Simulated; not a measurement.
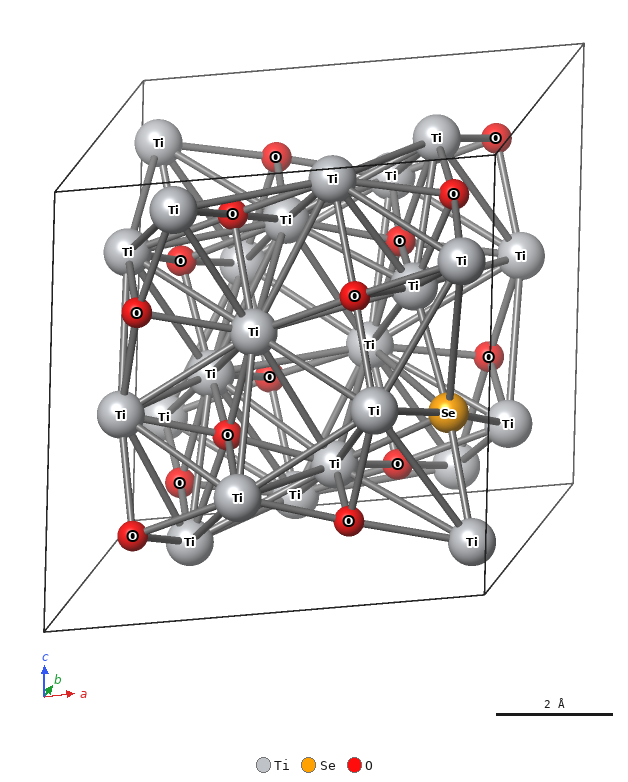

Figure 1. The structure as given in the input (ball-and-stick view of the cell of the calculation, seen slightly off an axis). An atom can appear more than once, as a periodic image.

Single-point calculation, with input and output: Ti24SeO15 (part 1 of 3)

The run: single-point calculation of Ti24SeO15 (defect cell, 40 atoms in the cell). Method and program: DFT PBE, scalar-relativistic, plane waves, PAW, spin-polarised.

The structure derives from a Materials Project entry.

Log:
```
Engine: dft, x86_64-unknown-linux-gnu
Pseudopotentials: kind: paw
Pseudopotential: Ti, paw, valence charge 12, recommended cutoff 420 eV (normal), Ti.paw
Pseudopotential: Se, paw, valence charge 16, recommended cutoff 420 eV (normal), Se.paw
Pseudopotential: O, paw, valence charge 6, recommended cutoff 420 eV (normal), O.paw
Functional definition: PBE
  parameter kappa = 0.804
  parameter beta = 0.06672455060314922
  exchange = pbe_x(kappa = kappa, mu = beta*pi^2/3)
  correlation = pbe_c(beta = beta)
Crystal: 40 atoms, lattice volume = 446.717 Å³
Basis set: ecut = 420 eV, 8729 PW (Γ), exchange–correlation on 108×108×108 points (8 copies of the dense FFT grid, shifted against one another)
Bands: 238, of which v1, the nominal top of the filled ones, is band 197 counted from 1 (196 counted from 0)
Symmetry: 1 space group operations
Space group: P1 (ITA 1), of the structure as read, at distance tolerance 7.6e-5 Å
Magnetic group: BNS 1.1 (UNI 1), of the structure as read, at distance tolerance 7.6e-5 Å
k-points: 14 of 27 (time reversal used)
Non-local potential: Ti, projectors of the file, l = 0: 3, l = 1: 2, l = 2: 3, l = 3: 1
Non-local potential: Se, projectors of the file, l = 0: 2, l = 1: 2, l = 2: 3, l = 3: 1
Non-local potential: O, projectors of the file, l = 0: 2, l = 1: 2, l = 2: 1
PAW form: soft (Blöchl's): semilocal exchange-correlation on the pseudo side does not see the compensation charge
PAW one-centre angular grid: Ti, 590 points (default); XC on 64 Gauss nodes
PAW one-centre angular grid: Se, 590 points (default); XC on 64 Gauss nodes
PAW one-centre angular grid: O, 110 points (default); XC on 64 Gauss nodes
Initial density: superposition of atomic densities (chi_scale 0.1, normalization cell, long waves kept (reshape's long-wave potential 0.23 eV rms))
Starting moments: Σ|m| = 1.4 μB on 7 of 40 sites
Initial wavefunctions: pseudopotential atomic-orbital guess
Functional: x = pbe(κ = 0.804, μ = 0.2195149727645171), c = pbe(β = 0.06672455060314922)
SCF iter   1: F=—  HF=-74017.710497 eV  |F-HF|=—  |Δ(HF+E_count)|=         —  Δρ=5.80e-2 (↑5.73e-2 ↓5.80e-2)  dr2=6.63e1  dr2_m=9.93e-2  M=0.072 μB ∫|m|=0.215 μB  β_m=0.30  ethr=3.10e-3  ⟨swp⟩=5.5  Hψ=26162  notcnv=0
Mixer restart at iter 1: flushing history
preconditioner: auto → Kerker (q_TF=auto, 2.672 Å⁻¹)  [metal: Δε(μ)=0.010 eV  Ē_g=8.139 eV  σ=0.050 eV  W_gap=0.12  n_scr=142 (ndim 8)  ℏωp=24.3 eV  f_vac=0.000  D(μ)=15.75/eV (n_scr^D=110)]
spin=Collinear: Kerker preconditioning applied to the charge; magnetization (m = ρ↑ − ρ↓) channel mixes plain (no charge-response kernel on spin).
SCF iter   2: F=—  HF=-74010.490189 eV  |F-HF|=—  |Δ(HF+E_count)|=    7.22e0  Δρ=2.32e-2 (↑2.14e-2 ↓2.32e-2)  dr2=1.47e1  dr2_m=5.07e-2  M=0.052 μB ∫|m|=0.195 μB  β_m=0.37  ethr=3.10e-3  ⟨swp⟩=3.0  Hψ=10793  notcnv=0  defer=909
preconditioner: auto → Resta (q_TF=auto, 2.672 Å⁻¹)  ε∞=8.8  [insulator: Δε(μ)=0.053 eV  Ē_g=8.699 eV  σ=0.050 eV  W_gap=0.51  n_scr=142 (ndim 8)  ℏωp=24.3 eV  f_vac=0.000  D(μ)=12.98/eV (n_scr^D=92)  ε∞_Penn≈8.8]
spin=Collinear: Resta preconditioning applied to the charge; magnetization (m = ρ↑ − ρ↓) channel mixes plain (no charge-response kernel on spin).
SCF iter   3: F=—  HF=-74012.143725 eV  |F-HF|=—  |Δ(HF+E_count)|=    1.65e0  Δρ=1.17e-2 (↑1.09e-2 ↓1.17e-2)  dr2=5.01e0  dr2_m=1.59e-2  M=0.029 μB ∫|m|=0.149 μB  β_m=0.62  ethr=3.10e-3  ⟨swp⟩=2.0  Hψ=9202  notcnv=0  defer=914
SCF iter   4: F=—  HF=-74012.531057 eV  |F-HF|=—  |Δ(HF+E_count)|=   3.87e-1  Δρ=1.24e-2 (↑1.23e-2 ↓1.24e-2)  dr2=5.84e0  dr2_m=3.39e-4  M=0.001 μB ∫|m|=0.060 μB  β_m=0.51  ethr=1.27e-3  ⟨swp⟩=3.1  Hψ=9976  notcnv=0  defer=956
SCF iter   5: F=—  HF=-74012.009117 eV  |F-HF|=—  |Δ(HF+E_count)|=   5.22e-1  Δρ=4.02e-3 (↑4.02e-3 ↓3.96e-3)  dr2=4.81e-1  dr2_m=4.30e-5  M=-0.002 μB ∫|m|=0.035 μB  β_m=0.52  ethr=1.27e-3  ⟨swp⟩=2.3  Hψ=7833  notcnv=0  defer=956
SCF iter   6: F=—  HF=-74011.978123 eV  |F-HF|=—  |Δ(HF+E_count)|=   3.10e-2  Δρ=1.63e-3 (↑1.63e-3 ↓1.61e-3)  dr2=6.63e-2  dr2_m=2.29e-5  M=-0.003 μB ∫|m|=0.014 μB  β_m=0.54  ethr=1.22e-4  ⟨swp⟩=2.0  Hψ=8162  notcnv=0  defer=956
SCF iter   7: F=—  HF=-74011.993334 eV  |F-HF|=—  |Δ(HF+E_count)|=   1.52e-2  Δρ=1.08e-3 (↑1.07e-3 ↓1.08e-3)  dr2=5.14e-2  dr2_m=1.10e-5  M=-0.002 μB ∫|m|=0.008 μB  β_m=0.51  ethr=1.68e-5  ⟨swp⟩=2.0  Hψ=8696  notcnv=0  defer=956
SCF iter   8: F=—  HF=-74011.996830 eV  |F-HF|=—  |Δ(HF+E_count)|=   3.50e-3  Δρ=3.92e-4 (↑3.92e-4 ↓3.91e-4)  dr2=3.66e-3  dr2_m=1.22e-6  M=-0.001 μB ∫|m|=0.004 μB  β_m=0.53  ethr=1.30e-5  ⟨swp⟩=2.0  Hψ=7548  notcnv=0  defer=956
SCF iter   9: F=—  HF=-74011.996947 eV  |F-HF|=—  |Δ(HF+E_count)|=   1.17e-4  Δρ=1.99e-4 (↑1.99e-4 ↓1.99e-4)  dr2=1.23e-3  dr2_m=2.24e-7  M=-0.000 μB ∫|m|=0.002 μB  β_m=0.52  ethr=9.29e-7  ⟨swp⟩=2.4  Hψ=9360  notcnv=0  defer=920
SCF iter  10: F=—  HF=-74011.997132 eV  |F-HF|=—  |Δ(HF+E_count)|=   1.85e-4  Δρ=1.29e-4 (↑1.29e-4 ↓1.27e-4)  dr2=6.30e-4  dr2_m=2.21e-7  M=-0.000 μB ∫|m|=0.002 μB  β_m=0.47  ethr=3.11e-7  ⟨swp⟩=2.4  Hψ=7913  notcnv=0  defer=915
SCF iter  11: F=—  HF=-74011.997109 eV  |F-HF|=—  |Δ(HF+E_count)|=   2.22e-5  Δρ=6.26e-5 (↑6.26e-5 ↓6.04e-5)  dr2=1.08e-4  dr2_m=7.90e-8  M=-0.000 μB ∫|m|=0.001 μB  β_m=0.52  ethr=1.60e-7  ⟨swp⟩=1.3  Hψ=6673  notcnv=0  defer=915
SCF iter  12: F=—  HF=-74011.997106 eV  |F-HF|=—  |Δ(HF+E_count)|=   3.74e-6  Δρ=3.39e-5 (↑3.39e-5 ↓3.38e-5)  dr2=4.16e-5  dr2_m=1.82e-8  M=-0.000 μB ∫|m|=0.001 μB  β_m=0.47  ethr=2.73e-8  ⟨swp⟩=2.1  Hψ=8546  notcnv=0  defer=914
SCF iter  13: F=—  HF=-74011.997101 eV  |F-HF|=—  |Δ(HF+E_count)|=   5.06e-6  Δρ=1.17e-5 (↑1.15e-5 ↓1.17e-5)  dr2=3.00e-6  dr2_m=6.24e-9  M=-0.000 μB ∫|m|=0.000 μB  β_m=0.47  ethr=1.06e-8  ⟨swp⟩=2.0  Hψ=7543  notcnv=0  defer=914
SCF iter  14: F=—  HF=-74011.997101 eV  |F-HF|=—  |Δ(HF+E_count)|=   1.98e-8  Δρ=7.79e-6 (↑7.79e-6 ↓7.43e-6)  dr2=1.67e-6  dr2_m=1.83e-9  M=-0.000 μB ∫|m|=0.000 μB  β_m=0.41  ethr=7.60e-10  ⟨swp⟩=2.0  Hψ=8724  notcnv=0  defer=914
SCF iter  15: F=—  HF=-74011.997101 eV  |F-HF|=—  |Δ(HF+E_count)|=   1.61e-7  Δρ=3.40e-6 (↑3.40e-6 ↓3.32e-6)  dr2=2.44e-7  dr2_m=9.77e-10  M=-0.000 μB ∫|m|=0.000 μB  β_m=0.48  ethr=4.25e-10  ⟨swp⟩=2.0  Hψ=7534  notcnv=0  defer=914
SCF iter  16: F=—  HF=-74011.997101 eV  |F-HF|=—  |Δ(HF+E_count)|=   1.89e-7  Δρ=1.78e-6 (↑1.76e-6 ↓1.78e-6)  dr2=7.93e-8  dr2_m=4.80e-10  M=-0.000 μB ∫|m|=0.000 μB  β_m=0.50  ethr=6.19e-11  ⟨swp⟩=2.0  Hψ=8949  notcnv=0  defer=914
SCF iter  17: F=-74011.997101 eV  HF=-74011.997101 eV  |F-HF|=3.35e-8  |Δ(HF+E_count)|=  1.02e-10  Δρ=1.23e-6 (↑1.23e-6 ↓1.00e-6)  dr2=3.96e-8  dr2_m=1.89e-10  M=-0.000 μB ∫|m|=0.000 μB  ethr=2.01e-11  ⟨swp⟩=13.2  Hψ=31063  notcnv=0
SCF 1 converged in 17 iterations: F = -74011.997101 eV  dr2 = 3.96e-8
  greatest PAW one-centre occupation: 1.000 electrons in one spin orbital (limit 2), on the Se atom at site 24 (counted from 0), in its partial waves of l = 2
```

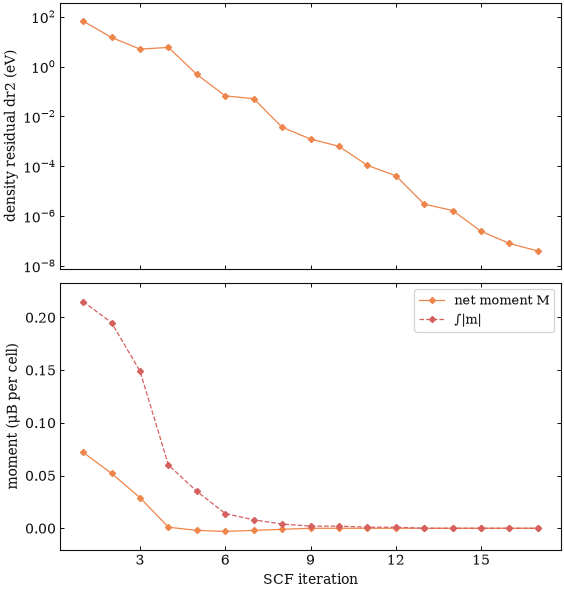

Figure 2. Convergence of the self-consistent field: density residual dr2 and magnetic moment against the SCF iteration. The residual falls almost steadily, with no more than small rises. The net moment stays at 0.0 μB per cell, and ∫|m| falls to zero.

```
WARN: the starting moments were not kept: the SCF closed with an absolute magnetisation of 9.8e-5 μB, where they sum to 1.4 μB in size (7 sites). That is at most 0.1 of that sum. Measured as dr2_m measures the in/out step, that magnetisation stands 2.2e-10 eV from none, at or under the dr2_threshold of 1.0e-7 eV: it is no larger than a step whose dr2_m would equal this threshold. The system may hold no moment; this SCF shows only that its start led to no more than that. To try another start: raise the starting moments (crystal.atoms[].spin, magnetization.per_species, magnetization.initial_magnetization, or on a non-collinear deck that types none of these the spinor_matrix: blocks that start its atoms; where the total moment is fixed, keep their sum and leave initial_magnetization as it is; typed ones take the place of any that the run laid by itself, positive ones on a crystal's lanthanoids without a Hubbard term where scf.initial_density.shell_occupations: [] is typed) or, if the notice of its spin-set hold's release reads "site moments contracting" or "site moments show no strong build", lengthen the hold (scf.mixing.spin_hold: { on: { confirm: 4 } }). Each may lead to a state that holds a moment. A second SCF, from the converged charge density, with the starting moments and any scf.initial_density.shell_occupations laid on it anew, would have followed, and was not run: the deck does not ask for one (magnetization.retry_lost_moments is false, the default). To let it run, set magnetization.retry_lost_moments: true and run the deck again, where that key's refused combinations let it; where memory then withholds it, that run's warning says so.
SCF converged after 17 iterations
Magnetization: -0.0000 μB (197.0000 up, 197.0000 down)
Absolute magnetization: 0.0001 μB (∫|ρ↑−ρ↓|, with the PAW one-centre terms)
Spin contamination: 0.0000 ħ² per cell (⟨S²⟩ above its minimum at these occupations)
Per-site moments (μB) at R_I (Å): [(-4.0432647883294505e-7, 0.8326625935153503), (4.089304898029604e-7, 0.825270366254227), (-3.65697251780718e-6, 0.8488944002551123), (3.856343935074549e-6, 0.847202209623798), (3.911250230581154e-7, 0.8253406966880285), (-3.559973888356265e-6, 0.8489747795295418), (-4.3760691523801604e-7, 0.8326937479181503), (4.0151957939053965e-6, 0.8473054380105598), (-3.6383162303110463e-6, 0.8489560925485536), (-5.080024460523761e-7, 0.8327521003510289), (4.657027241681895e-7, 0.8253628278989166), (3.95415279180459e-6, 0.8473001421555245), (2.4563223916839775e-6, 0.8236088582913043), (-1.072112437227537e-6, 0.8464325767106997), (2.179232871778198e-6, 0.8521063598150534), (-4.704525171159052e-6, 0.8559519658615887), (2.4718211866694633e-6, 0.8236172478960211), (2.101216964340839e-6, 0.8520650078605985), (-4.6879639308968995e-6, 0.8559495806788838), (-1.1691970510292577e-6, 0.8463950124384395), (2.4493484753592828e-6, 0.8235344232422593), (-4.646164041083417e-6, 0.8558518920919941), (-1.1971924608870323e-6, 0.846365541791283), (2.13171216353875e-6, 0.8520843192946417), (-5.86671306894371e-8, 0.9489820553205064), (1.5402371164247358e-7, 0.8473001421555245), (1.62572512861746e-7, 0.847202209623798), (1.6090292763107607e-7, 0.8473054380105598), (-4.004336551458933e-8, 0.8326625935153503), (1.8312481632725596e-7, 0.825270366254227), (1.8539608655312252e-7, 0.8253406966880285), (1.8366798727924866e-7, 0.8253628278989166), (2.12590487751866e-7, 0.8235344232422593), (2.138271452315372e-7, 0.8236088582913043), (2.1239154304718037e-7, 0.8236172478960211), (-4.0935416028313246e-7, 0.8536595212579364), (1.7626881047137733e-7, 0.8520534395280912), (1.847589552405265e-7, 0.8518865967870481), (1.7867256023345392e-7, 0.8519094329299065), (-2.1362457323922965e-7, 0.846365541791283)]
Free energy (F): -74011.997101 eV
Harris-Foulkes:  -74011.997101 eV  (|F-HF|=3.35e-8)
Internal energy: -74011.987670 eV  (E = F + TS)
E sigma→0 (E₀):  -74011.992386 eV
Entropy (-TS):   -0.009430 eV (-0.236 meV/atom)
Fermi energy:    16.446976 eV
--- Per-component energies (eV) ---
  E_band       = -3049.366279
  E_kinetic    = 9405.705087
  E_local      = -23572.397318  (includes V_loc(G=0)·N_el)
  E_nonlocal   = 320.885866
  E_hartree    = 9863.278626
  E_xc         = -3591.914026
  E_vxc        = -4496.289691  (∫ρ·V_xc dr)
  E_paw        = -29438.247455  (= ΣΔE_a)
  E_vpaw       = -4433.867413  (= ΣTr[D̂ρ^β])
  E_aug_tail   = 0.038873  (compensation charges beyond the density's cutoff)
  E_ewald      = -36999.337324
  E_smearing   = -0.009430  (= −TS)
  E_closure    = -0.000000  (closes the sum)
  Σ components = -74011.997101   (vs F -74011.997101, Δ=0.00e0)
--- Forces (eV/Å), atoms counted from 1 ---
  atom   1  Ti    -0.01613436    -0.00196414    -0.00550208
  atom   2  Ti    -0.00239800     0.01277553     0.00231177
  atom   3  Ti     0.00004551    -0.00177995     0.01016354
  atom   4  Ti    -0.00256370    -0.00837564    -0.01352743
  atom   5  Ti     0.00358168    -0.00257412    -0.00165136
  atom   6  Ti    -0.00061777    -0.00145393     0.00431727
  atom   7  Ti     0.00538798     0.01509614    -0.00484695
  atom   8  Ti    -0.00542054     0.00219195    -0.01870864
  atom   9  Ti     0.00046226     0.00193551     0.00793124
  atom  10  Ti     0.00847725    -0.01232210    -0.00085282
  atom  11  Ti    -0.00751054    -0.00454479     0.00273354
  atom  12  Ti     0.00471276     0.00728378    -0.01164308
  atom  13  Ti     0.01907033     0.00925918    -0.00101203
  atom  14  Ti    -0.00971419    -0.00175878    -0.00095366
  atom  15  Ti     0.00032237    -0.00397479    -0.01362794
  atom  16  Ti     0.00496947     0.00017195     0.00784322
  atom  17  Ti    -0.01822998     0.01141818     0.00374418
  atom  18  Ti     0.00362818     0.00501057    -0.00753893
  atom  19  Ti    -0.00251981     0.00161571     0.01947488
  atom  20  Ti     0.00348586    -0.00784595     0.00407038
  atom  21  Ti    -0.00056652    -0.02262994     0.00251480
  atom  22  Ti     0.00288680    -0.00837492     0.01150319
  atom  23  Ti     0.00706254     0.01151043     0.00341477
  atom  24  Ti    -0.00226707     0.00215237    -0.01118830
  atom  25  Se     0.00201743     0.00008173    -0.00583654
  atom  26  O     -0.00895681     0.00981159     0.00413722
  atom  27  O      0.00904258     0.00489731     0.00366537
  atom  28  O     -0.00071638    -0.00875955     0.00351164
  atom  29  O     -0.00180400     0.00030889     0.00003411
  atom  30  O      0.00645578     0.00136049     0.00106257
  atom  31  O      0.00177346    -0.00757915     0.00074462
  atom  32  O     -0.00898047     0.00089596     0.00113546
  atom  33  O     -0.01141392    -0.00344457    -0.00500987
  atom  34  O      0.00797701    -0.00884676    -0.00247320
  atom  35  O      0.00525382     0.01288666    -0.00447519
  atom  36  O      0.00120162     0.00396053     0.00755926
  atom  37  O      0.01688105    -0.02078410     0.00438396
  atom  38  O      0.00754713     0.01721709     0.00505921
  atom  39  O     -0.02075889    -0.00286778     0.00246507
  atom  40  O     -0.00166046    -0.00196050    -0.00495418
  max |Σ_I F_I| component: 2.09e-5 eV/Å
--- Band table (eV; the first three rows and the last of 28) ---
  k-point 0 ↑: bands = ["-40.9260", "-40.8777", "-40.8777", "-40.8561", "-40.8444", "-40.8442", "-40.8371", "-40.8225", "-40.8225", "-40.8168", "-40.8047", "-40.7964", "-40.7964", "-40.7928", "-40.7886", "-40.7886", "-40.7695", "-40.7695", "-40.7189", "-40.7079", "-40.7077", "-40.6265", "-40.6223", "-40.6220", "-32.7557", "-32.7557", "-32.7213", "-32.7212", "-32.7205", "-17.8160", "-17.6941", "-17.6940", "-17.6556", "-17.5745", "-17.5744", "-17.5519", "-17.5265", "-17.4928", "-17.4926", "-17.4686",
      "-17.4685", "-17.4465", "-17.3997", "-17.3996", "-17.3731", "-17.3677", "-17.3441", "-17.3439", "-17.3194", "-17.3000", "-17.2999", "-17.2977", "-17.2853", "-17.2754", "-17.2753", "-17.2538", "-17.2537", "-17.2224", "-17.2173", "-17.2172", "-17.1858", "-17.1858", "-17.1730", "-17.1547", "-17.1422", "-17.1421", "-17.1228", "-17.1018", "-17.1017", "-17.0857", "-17.0648", "-17.0647", "-17.0257", "-17.0152", "-17.0151", "-17.0109", "-16.9817", "-16.9815", "-16.9494", "-16.9407",
      "-16.9406", "-16.9258", "-16.9222", "-16.9221", "-16.9082", "-16.9081", "-16.8974", "-16.8775", "-16.8775", "-16.8757", "-16.8496", "-16.8323", "-16.8322", "-16.7962", "-16.7962", "-16.7745", "-16.7720", "-16.7719", "-16.7586", "-16.7070", "-16.7068", "-5.3962", "-4.8822", "-4.8820", "-4.7751", "-4.7031", "-4.7029", "-4.6277", "-4.5802", "-4.5801", "-4.5700", "-4.4966", "-4.4961", "-4.4925", "-4.4498", "-4.1771", "1.0892", "7.4955", "7.6525", "7.6529",
      "7.7342", "7.9702", "7.9703", "8.1045", "8.1049", "8.2206", "8.2588", "8.2589", "8.3001", "8.7029", "8.7076", "8.7078", "8.7175", "8.8080", "8.8083", "8.8220", "8.9032", "8.9033", "8.9866", "9.0618", "9.0627", "9.0753", "9.1633", "9.1641", "9.4138", "9.4139", "9.4568", "9.4621", "9.4623", "9.7874", "9.8108", "9.8111", "9.8586", "9.8805", "9.8811", "9.9158", "9.9312", "9.9320", "9.9554", "10.0123",
      "10.0130", "10.1865", "11.0435", "11.0443", "11.2363", "13.0068", "13.9120", "13.9122", "13.9473", "14.2489", "14.2492", "14.3381", "14.6752", "14.6756", "14.8124", "14.8305", "14.8309", "14.8992", "15.1399", "15.1402", "15.2191", "15.2220", "15.2229", "15.3363", "15.3366", "15.3381", "15.4758", "15.4762", "15.5334", "15.6114", "15.9446", "15.9450", "16.0056", "16.1354", "16.1803", "16.1812", "16.5895", "16.5930", "16.5936", "16.6161",
      "16.6164", "16.7171", "16.7176", "16.8485", "16.9116", "16.9118", "16.9192", "17.2391", "17.2391", "17.3285", "17.3776", "17.3782", "17.6341", "17.7195", "17.7198", "17.9347", "17.9355", "18.0761", "18.0989", "18.1053", "18.1056", "18.2466", "18.2472", "18.2797", "18.3066", "18.3074", "18.3490", "18.3950", "18.3972", "18.3979", "18.4800", "18.4805", "18.4955", "18.5436", "18.5908", "18.5909", "18.6096", "18.6098"]
```

Cost: the run behind this (40 atoms in its input) took 4.9 min of wall time on 4 threads of Intel Xeon Platinum 8488C (Sapphire Rapids), with a peak memory of 3.7 GiB. The command was `dft run input.yaml --threads 4 --pin off --max-ram 10240MiB --backend cpu --events-out ev --progress --plain --runs-dir out`. The host was shared, so the time is rough. The program was a development build.
